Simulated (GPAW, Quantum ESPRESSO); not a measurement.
# Cl K ELNES/XANES of LiCl (Fm-3m) from DFT

Do two independent programs agree on the Cl K edge of LiCl (Fm-3m)? The same cell and functional are run with XSpectra and with GPAW.

Main program and level: Quantum ESPRESSO 7.5; core-hole supercells, plane-wave PAW PBE (first program; GPAW 26.7.0 follows as the second).

An experiment to compare with: “Metal-Induced Gap States at Well Defined Alkali-Halide/Metal Interfaces” (2003, arxiv:cond-mat/0304006). Chlorine K-edge X-ray absorption was measured on epitaxial LiCl films of controlled thickness on Cu(001) and Ag(001) to find electronic states specific to the insulator/metal interface. Photoemission and Auger spectra were used to rule out interfacial chemical bonding, and the thickness dependence of the pre-peak gave the decay length of the gap states. It reports Cl K-edge features by Cl K-edge NEXAFS on bulk LiCl reference; the values are set beside the results at the end.

The database entry behind the starting cell differs from later determinations by our own check (0.1 to 0.3 % short, probably kX units), so it need not match the best structure at ambient conditions.

### Step 1. Starting point

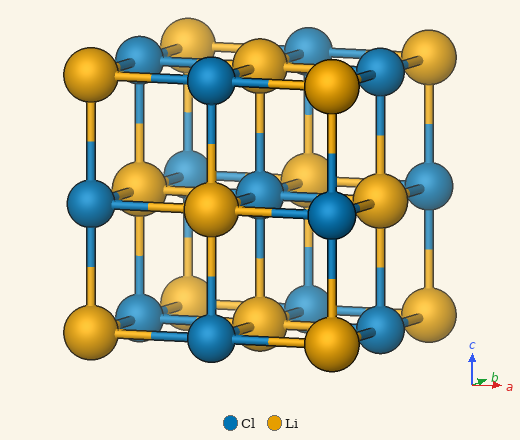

The starting structure, seen slightly off an axis (chlorine blue, lithium orange). This picture shows the conventional cell, with its axes. Some periodic images of atoms are drawn too.

### Step 2. Ground state of the crystal (Quantum ESPRESSO)

A plain self-consistent run shows whether there is a gap, which decides the set-up of the core-hole run.

Input file scf.in:

```
&control
   calculation='scf', prefix='x', pseudo_dir='../pp', outdir='tmp', tprnfor=.true.
/
&system
   ibrav=0, nat=2, ntyp=2, nbnd=9
   ecutwfc=51, ecutrho=360
   occupations='smearing', smearing='mv', degauss=0.015
/
&electrons
   conv_thr=2.0e-08, electron_maxstep=120
   mixing_beta=0.5
/
ATOMIC_SPECIES
Cl3 1.0 Cl.pbe-nl-kjpaw.UPF
Li 1.0 Li.pbe-sl-kjpaw.UPF
CELL_PARAMETERS angstrom
  0.00000000 2.56477000 2.56477000
  2.56477000 0.00000000 2.56477000
  2.56477000 2.56477000 0.00000000
ATOMIC_POSITIONS crystal
Cl3  0.50000000 0.50000000 0.50000000
Li   0.00000000 0.00000000 0.00000000
K_POINTS automatic
9 9 9 0 0 0
```

Input file Cl.pbe-nl-kjpaw.ld1.in:

```
&input
   title='Cl', zed=17., rel=1, iswitch=3, dft='PBE',
   config='[Ne] 3s2 3p5 3d-1'
/
&inputp
   file_pseudopw='Cl.pbe-nl-kjpaw.UPF', author='',
   lpaw=.true.,
   pseudotype=3,
   lloc=2,
   which_augfun='PSQ',
   rmatch_augfun_nc=.true.,
   nlcc=.true.,
   new_core_ps=.true.,
   rcore=1.3,
   tm=.true.,
   lgipaw_reconstruction=.true., use_paw_as_gipaw=.true.
/
5
3S  1  0  2.00  0.00  1.20  1.30  0.0
3S  1  0  0.00  6.20  1.20  1.30  0.0
3P  2  1  5.00  0.00  1.30  1.60  0.0
3P  2  1  0.00  3.20  1.30  1.60  0.0
3D  3  2  0.00  1.50  1.10  1.10  0.0
```

Input file Li.pbe-sl-kjpaw.ld1.in:

```
&input
   title='Li', zed=3., rel=1, iswitch=3, dft='PBE',
   config='[He] 2s1 2p0'
/
&inputp
   file_pseudopw='Li.pbe-sl-kjpaw.UPF', author='',
   lpaw=.true.,
   pseudotype=3,
   lloc=-1,
   rcloc=1.0,
   which_augfun='PSQ',
   rmatch_augfun_nc=.true.,
   tm=.true.,
   lgipaw_reconstruction=.true., use_paw_as_gipaw=.true.
/
4
1S  1  0  2.00  0.00  0.80  1.55  0.0
2S  2  0  1.00  0.00  0.80  1.55  0.0
2P  2  1  0.00  0.00  0.85  2.00  0.0
2P  2  1  0.00  1.00  0.85  2.00  0.0
```

Started as:

```console
$ OMP_NUM_THREADS=1 mpirun --oversubscribe --bind-to none -np 4 pw.x -nk 4 -in scf.in > scf.out
```

Log:

```text
     [... banner and references ...]
using ibrav=0 with symmetry is DISCOURAGED, use correct ibrav instead

     G-vector sticks info
     --------------------

     Using Slab Decomposition

     bravais-lattice index     =            0
     lattice parameter (alat)  =       6.8543  a.u.
     unit-cell volume          =     227.7046 (a.u.)^3
     number of atoms/cell      =            2
     number of atomic types    =            2
     number of electrons       =        10.00
     number of Kohn-Sham states=            9
     kinetic-energy cutoff     =      51.0000  Ry
     charge density cutoff     =     360.0000  Ry
     scf convergence threshold =      2.0E-08
     mixing beta               =       0.5000
     number of iterations used =            8  plain     mixing
     Exchange-correlation= SLA  PW   PBX  PBC
                           (   1   4   3   4   0   0   0)

     celldm(1)=   6.854287  celldm(2)=   0.000000  celldm(3)=   0.000000
     celldm(4)=   0.000000  celldm(5)=   0.000000  celldm(6)=   0.000000

     crystal axes: (cart. coord. in units of alat)
               a(1) = (   0.000000   0.707107   0.707107 )
               a(2) = (   0.707107   0.000000   0.707107 )
               a(3) = (   0.707107   0.707107   0.000000 )

     reciprocal axes: (cart. coord. in units 2 pi/alat)
               b(1) = ( -0.707107  0.707107  0.707107 )
               b(2) = (  0.707107 -0.707107  0.707107 )
               b(3) = (  0.707107  0.707107 -0.707107 )

     PseudoPot. #1 for Cl:     Pseudo is Projector augmented-wave + core cor, Zval =  7.0

     PseudoPot. #2 for Li:     Pseudo is Projector augmented-wave, Zval =  3.0

     atomic species   valence    mass     pseudopotential
     Cl3               7.00     1.00000     Cl( 1.00)
     Li                3.00     1.00000     Li( 1.00)

     48 Sym. Ops., with inversion, found

   Cartesian axes

     site n.     atom                  positions (alat units)
         1        Cl3    tau(   1) = (   0.7071068   0.7071068   0.7071068  )
         2        Li     tau(   2) = (   0.0000000   0.0000000   0.0000000  )

     number of k points=    35  Marzari-Vanderbilt smearing, width (Ry)=  0.0150
                       cart. coord. in units 2pi/alat
        k(    1) = (   0.0000000   0.0000000   0.0000000), wk =   0.0027435
        k(    2) = (   0.0785674   0.0785674  -0.0785674), wk =   0.0219479
        k(    3) = (   0.1571348   0.1571348  -0.1571348), wk =   0.0219479
        k(    4) = (   0.2357023   0.2357023  -0.2357023), wk =   0.0219479
        k(    5) = (   0.3142697   0.3142697  -0.3142697), wk =   0.0219479
[...]
k(   33) = (  -0.0785674  -0.5499719   0.7071068), wk =   0.0658436
        k(   34) = (  -0.0000000  -0.4714045   0.6285394), wk =   0.0658436
        k(   35) = (  -0.0785674  -0.3928371   0.7071068), wk =   0.0658436

     Dense  grid:    26301 G-vectors     FFT dimensions: (  45,  45,  45)

     Smooth grid:    11191 G-vectors     FFT dimensions: (  32,  32,  32)

     Initial potential from superposition of free atoms

     starting charge       9.9954, renormalised to      10.0000
     Starting wfcs are    9 randomized atomic wfcs
     Checking if some PAW data can be deallocated...

     per-process dynamical memory:    24.3 Mb

     Self-consistent Calculation

     iteration #  1     ecut=    51.00 Ry     beta= 0.50
     Davidson diagonalization with overlap
     ethr =  1.00E-02,  avg # of iterations =  4.6

     Threshold (ethr) on eigenvalues was too large:
     Diagonalizing with lowered threshold

     Davidson diagonalization with overlap
     ethr =  2.13E-04,  avg # of iterations =  3.0

     total energy              =     -94.63927346 Ry
     estimated scf accuracy    <       0.02123241 Ry

     iteration #  2     ecut=    51.00 Ry     beta= 0.50
     Davidson diagonalization with overlap
     ethr =  2.12E-04,  avg # of iterations =  2.0

     total energy              =     -94.64335904 Ry
     estimated scf accuracy    <       0.00114245 Ry

     iteration #  3     ecut=    51.00 Ry     beta= 0.50
     Davidson diagonalization with overlap
     ethr =  1.14E-05,  avg # of iterations =  3.8

     total energy              =     -94.64367573 Ry
     estimated scf accuracy    <       0.00027053 Ry

     iteration #  4     ecut=    51.00 Ry     beta= 0.50
     Davidson diagonalization with overlap
     ethr =  2.71E-06,  avg # of iterations =  2.6

     total energy              =     -94.64371599 Ry
     estimated scf accuracy    <       0.00000274 Ry

     iteration #  5     ecut=    51.00 Ry     beta= 0.50
     Davidson diagonalization with overlap
     ethr =  2.74E-08,  avg # of iterations =  4.4

     total energy              =     -94.64372014 Ry
     estimated scf accuracy    <       0.00000060 Ry

     iteration #  6     ecut=    51.00 Ry     beta= 0.50
     Davidson diagonalization with overlap
     ethr =  6.01E-09,  avg # of iterations =  2.2

     total energy              =     -94.64372025 Ry
     estimated scf accuracy    <       0.00000002 Ry

     iteration #  7     ecut=    51.00 Ry     beta= 0.50
     Davidson diagonalization with overlap
     ethr =  2.25E-10,  avg # of iterations =  3.3

     End of self-consistent calculation

          k = 0.0000 0.0000 0.0000 (  1411 PWs)   bands (ev):

   -41.8654 -11.7555   1.6418   1.6418   1.6418   7.9742  13.5314  13.5314
    13.5314

          k = 0.0786 0.0786-0.0786 (  1411 PWs)   bands (ev):

   -41.8651 -11.6953   1.2160   1.6090   1.6090   8.3560  12.8723  13.5051
    13.5051

          k = 0.1571 0.1571-0.1571 (  1396 PWs)   bands (ev):

   -41.8643 -11.5362   0.3017   1.5295   1.5295   8.8480  12.4965  12.5745
    12.5745

          k = 0.2357 0.2357-0.2357 (  1411 PWs)   bands (ev):

   -41.8634 -11.3418  -0.5789   1.4450   1.4450   8.7073  11.6688  11.6688
    13.3488

          k = 0.3143 0.3143-0.3143 (  1401 PWs)   bands (ev):

   -41.8628 -11.2058  -1.1015   1.3930   1.3930   8.4442  11.1927  11.1927
    14.4307

          k = 0.1571 0.0000-0.0000 (  1411 PWs)   bands (ev):

[...]
k =-0.2357-0.3928 0.3928 (  1405 PWs)   bands (ev):

[...]
k =-0.1571-0.3143 0.3143 (  1407 PWs)   bands (ev):

[...]
k =-0.0786-0.2357 0.2357 (  1392 PWs)   bands (ev):

[...]
k =-0.0000-0.1571 0.1571 (  1396 PWs)   bands (ev):

[...]
k =-0.1571-0.4714 0.4714 (  1406 PWs)   bands (ev):

[...]
k = 0.3143 0.1571-0.0000 (  1393 PWs)   bands (ev):

[...]
k = 0.3928 0.2357-0.0786 (  1403 PWs)   bands (ev):

[...]
k = 0.4714 0.1571-0.0000 (  1399 PWs)   bands (ev):

[...]
k = 0.0000-0.3143 0.4714 (  1395 PWs)   bands (ev):

[...]
k =-0.0786-0.5500 0.7071 (  1395 PWs)   bands (ev):

   -41.8619 -10.9717  -1.0220   0.3028   0.6009   9.9506  10.5143  13.1126
    14.2724

          k =-0.0000-0.4714 0.6285 (  1404 PWs)   bands (ev):

   -41.8619 -10.9563  -0.8442  -0.0904   0.6645  10.1301  11.3547  12.9931
    13.0099

          k =-0.0786-0.3928 0.7071 (  1406 PWs)   bands (ev):

   -41.8619 -10.9678  -0.6233  -0.2849   0.6532  11.0159  11.4936  11.7290
    12.8647

     the Fermi energy is     6.1047 ev

!    total energy              =     -94.64372026 Ry
     total all-electron energy =      -938.312289 Ry
     estimated scf accuracy    <          2.3E-09 Ry
     smearing contrib. (-TS)   =      -0.00000000 Ry
     internal energy E=F+TS    =     -94.64372026 Ry

     The total energy is F=E-TS. E is the sum of the following terms:
     one-electron contribution =     -10.67947783 Ry
     hartree contribution      =       8.10405927 Ry
     xc contribution           =     -10.58121694 Ry
     ewald contribution        =     -32.15486348 Ry
     one-center paw contrib.   =     -49.33222129 Ry

     convergence has been achieved in   7 iterations

     Forces acting on atoms (cartesian axes, Ry/au):

     atom    1 type  1   force =     0.00000000    0.00000000   -0.00000000
     atom    2 type  2   force =    -0.00000000    0.00000000    0.00000000

     Total force =     0.000000     Total SCF correction =     0.000000

     XML data file, charge density, pseudopotentials, collected wavefunctions

=------------------------------------------------------------------------------=
   JOB DONE.
=------------------------------------------------------------------------------=
```

It took 2.4 s on 4 MPI ranks of Intel Xeon 6975P-C (Granite Rapids), shared host; peak memory 0.07 GiB.

Absorbing atoms carry a label of their own (element plus a letter or digit), as the spectrum program needs them as separate species.

The mesh shows a gap of 6.33 eV, so the hole is first treated in a charged cell, without the excited electron.

### Step 3. Spectrum without a core hole, Cl atom 1 (Quantum ESPRESSO)

This cheap baseline ignores the attraction of the hole: it shows the absorber's empty states as they are in the ground state.

The absorber has 6 Li at 2.56 Å (octahedral, site symmetry m-3m).

Input file xspectra.in:

```
&input_xspectra
   calculation='xanes_dipole', edge='K'
   prefix='x', outdir='tmp', xiabs=1, xe0=4.808
   xonly_plot=.false., x_save_file='xanes.sav'
   xniter=3000, xcheck_conv=20, xerror=0.005
   xcoordcrys=.false., xepsilon(1)=1, xepsilon(2)=0, xepsilon(3)=0
/
&plot
   xnepoint=413, xemin=-10, xemax=45, terminator=.true., cut_occ_states=.true.
   xgamma=0.4
/
&pseudos
   filecore='../Cl.wfc'
/
&cut_occ
   cut_desmooth=0.1, cut_stepl=0.05, cut_stepu=0.05, cut_ierror=1e-5
/
8 8 8 0 0 0
```

Started as:

```console
$ OMP_NUM_THREADS=1 mpirun --oversubscribe --bind-to none -np 4 xspectra.x -nk 4 -in xspectra.in > xspectra.out
```

Log:

```text
     [... banner and references ...]
Reading input_file

     calculation: xanes_dipole

     xepsilon  [cartesian coordinates]:   1.000000   0.000000   0.000000

     xonly_plot: FALSE
        => complete calculation: Lanczos + spectrum plot

     filecore (core-wavefunction file): ../Cl.wfc

     main plot parameters:
        cut_occ_states: TRUE
        gamma_mode:  constant
        -> using xgamma [eV]:  0.40
        xemin [eV]: -10.00
        xemax [eV]:  45.00
        xnepoint:  413
        xe0 [eV]:   4.808000 (energy zero read in input file)

[...]
Results of STEP 1 successfully written in x_save_file
     x_save_file name:
     ->  xanes.sav
     x_save_file version:  2

     ... End STEP 1 ...

     ... Begin STEP 2 ...

     The spectrum is calculated using the following parameters:
        xe0 [eV]:    4.8080
        the occupied states are elimintate from the spectrum
        xemin [eV]: -10.00
        xemax [eV]:  45.00
        xnepoint:  413
        constant broadening parameter [eV]:    0.400
        Core level energy [eV]:  -2822.
         (from electron binding energy of neutral atoms in X-ray data booklet)

     Cross-section successfully written in xanes.dat

     ... End STEP 2 ...

                                END JOB XSpectra
```

Wall time 10 s (4 MPI ranks); peak memory 0.09 GiB.

The Cl K spectrum, Cl atom 1, no core hole (energy from the lowest empty level; intensity scaled to a mean of 1 over the first 20 eV; the points at xe0, where the cut of filled states can leave a spike, are interpolated):

| E (eV) | intensity |
| --- | --- |
| -2.0 | 0.05 |
| -0.5 | 0.09 |
| 1.0 | 0.43 |
| 2.5 | 0.86 |
| 4.0 | 2.25 |
| 5.5 | 2.60 |
| 7.0 | 0.95 |
| 8.5 | 0.82 |
| 10.0 | 0.52 |
| 11.5 | 0.51 |
| 13.0 | 0.62 |
| 14.5 | 0.85 |
| 16.0 | 1.23 |
| 17.5 | 0.83 |
| 19.0 | 0.96 |
| 20.5 | 0.77 |
| 22.0 | 0.97 |
| 23.5 | 1.12 |
| 25.0 | 0.90 |
| 26.5 | 0.77 |
| 28.0 | 1.11 |
| 29.5 | 1.15 |
| 31.0 | 1.03 |

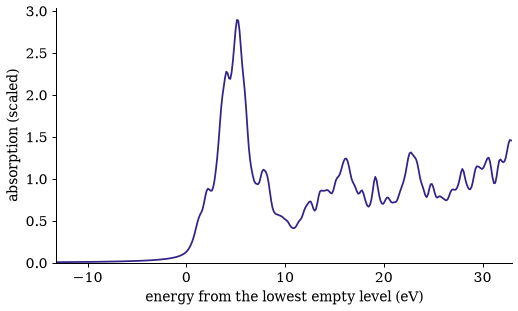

The Cl K edge, Cl atom 1, no core hole: main maxima at 4.1, 5.1 and 22.7 eV.

Main maxima below 24 eV (height): 4.1 eV (2.28), 5.1 eV (2.89), 7.8 eV (1.11), 16.2 eV (1.24), 19.1 eV (1.03) and 22.7 eV (1.32). A K edge sees empty p states on the absorber.

### Step 4. Another broadening

The final state's lifetime shortens with energy, so measured features broaden above the edge; the saved Lanczos coefficients are redrawn with a width that grows.

Input file xspectra_plot.in:

```
&input_xspectra
   calculation='xanes_dipole', edge='K'
   prefix='x', outdir='tmp', xiabs=1, xe0=4.808
   xonly_plot=.true., x_save_file='xanes.sav'
   xniter=3000, xcheck_conv=20, xerror=0.005
   xcoordcrys=.false., xepsilon(1)=1, xepsilon(2)=0, xepsilon(3)=0
/
&plot
   xnepoint=413, xemin=-10, xemax=45, terminator=.true., cut_occ_states=.true.
   gamma_mode='variable', gamma_energy(1)=4, gamma_energy(2)=25, gamma_value(1)=0.32, gamma_value(2)=2.5
/
&pseudos
   filecore='../Cl.wfc'
/
&cut_occ
   cut_desmooth=0.1, cut_stepl=0.05, cut_stepu=0.05, cut_ierror=1e-5
/
8 8 8 0 0 0
```

Started as:

```console
$ OMP_NUM_THREADS=1 xspectra.x -in xspectra_plot.in > xspectra_plot.out
```

Log:

```text
     [... banner and references ...]
Reading input_file
     -------------------------------------------------------------------------

     calculation: xanes_dipole

     xonly_plot: TRUE
        => only the spectrum plot

     main plot parameters:
        cut_occ_states: TRUE
        gamma_mode:  variable
        -> first, constant up to point ( 4.00, 0.32) [eV]
        -> then, linear up to point (25.00, 2.50) [eV]
        -> finally, constant up to xemax
        xemin [eV]: -10.00
        xemax [eV]:  45.00
        xnepoint:  413
[...]
xemin [eV]: -10.00
        xemax [eV]:  45.00
        xnepoint:  413
        energy-dependent broadening parameter:
         -> first, constant up to point ( 4.00, 0.32) [eV]
         -> then, linear up to point (25.00, 2.50) [eV]
         -> finally, constant up to xemax
        Core level energy [eV]:  -2822.
         (from electron binding energy of neutral atoms in X-ray data booklet)

     Cross-section successfully written in xanes.dat

     -------------------------------------------------------------------------
                                END JOB XSpectra
     -------------------------------------------------------------------------
[key lines of the parts left out:]
Fermi level [eV]:   1.6418
```

The job ended after 3.8 s (1 MPI rank; peak memory 0.06 GiB).

With a Lorentzian half width 0.32 eV up to 4 eV, rising linearly to 2.5 eV at 25 eV (counted from xe0, 3.2 eV below the zero used here), the maxima are 5.1 eV (2.33) and 16.1 eV (0.93).

### Step 5. Reference energy of the supercell (Quantum ESPRESSO)

The photon energy needs a difference of total energies, so the cell and mesh of the coming hole run are first run without a hole.

Input file scf.in:

```
&control
   calculation='scf', prefix='x', pseudo_dir='../pp', outdir='tmp', tprnfor=.true.
/
&system
   ibrav=0, nat=12, ntyp=2, nbnd=34
   ecutwfc=51, ecutrho=360
   occupations='fixed'
/
&electrons
   conv_thr=1.2e-07, electron_maxstep=120
   mixing_beta=0.5
/
ATOMIC_SPECIES
Cl 1.0 Cl.pbe-nl-kjpaw.UPF
Li 1.0 Li.pbe-sl-kjpaw.UPF
CELL_PARAMETERS angstrom
  2.56477000 5.12954000 2.56477000
  5.12954000 -2.56477000 -2.56477000
  -2.56477000 5.12954000 -2.56477000
ATOMIC_POSITIONS crystal
Cl   0.75000000 0.00000000 0.75000000
Cl   0.25000000 0.33333333 0.91666667
Cl   0.75000000 0.66666667 0.08333333
Cl   0.75000000 0.33333333 0.41666667
Cl   0.25000000 0.66666667 0.58333333
Cl   0.25000000 0.00000000 0.25000000
Li   0.00000000 0.00000000 0.00000000
Li   0.50000000 0.33333333 0.16666667
Li   0.00000000 0.66666667 0.33333333
Li   0.00000000 0.33333333 0.66666667
Li   0.50000000 0.66666667 0.83333333
Li   0.50000000 0.00000000 0.50000000
K_POINTS automatic
3 4 4 0 0 0
```

Started as:

```console
$ OMP_NUM_THREADS=1 mpirun --oversubscribe --bind-to none -np 4 pw.x -nk 4 -in scf.in > scf.out
```

Log:

```text
     [... banner and references ...]
[banner, memory and clock lines left out]
Found identity + ( -0.5000  0.3333  0.1667) symmetry
     This is a supercell, fractional translations are disabled
     using ibrav=0 with symmetry is DISCOURAGED, use correct ibrav instead

     G-vector sticks info

     bravais-lattice index     =            0
     lattice parameter (alat)  =      11.8720  a.u.
     unit-cell volume          =    1366.2278 (a.u.)^3
     number of atoms/cell      =           12
[...]
atom    2 type  1   force =     0.00000045    0.00000029    0.00000246
     atom    3 type  1   force =    -0.00000045   -0.00000029   -0.00000246
[...]
atom   11 type  2   force =     0.00000034   -0.00000000   -0.00000034
     atom   12 type  2   force =     0.00000000    0.00000000    0.00000000

     Total force =     0.000007     Total SCF correction =     0.000017
     SCF correction compared to forces is large: reduce conv_thr to get better values

     XML data file, charge density, pseudopotentials, collected wavefunctions
[key lines of the parts left out:]
!    total energy              =    -567.86230957 Ry
convergence has been achieved in   7 iterations
```

It took 17 s on 4 MPI ranks; peak memory 0.2 GiB; 66 s of CPU time.

Reference energy: -76598.334 eV with the cores included.

(Continued in part 2 of 5.)

[Banner, clock and machine lines of the logs are left out without a mark of their own.]

[Logs are printed without paths, hosts, clocks, repeated set-up lines and the standing remarks that a program may print on its own settings, such as how far it seeks lower states.]

[Hosts, paths, dates, database ids (printed as entryN), source tags and the programs' standing remarks are cut or masked in the printed files.]

[Lists of maxima count a maximum above −3 eV only where it reaches 4 % of the highest in the window and stands out from its surroundings by 2 % of it (1.5 % where it reaches 55 %); shoulders and weaker maxima are passed over, and of the rest the first, up to two pre-edge ones and the few strongest are named.]
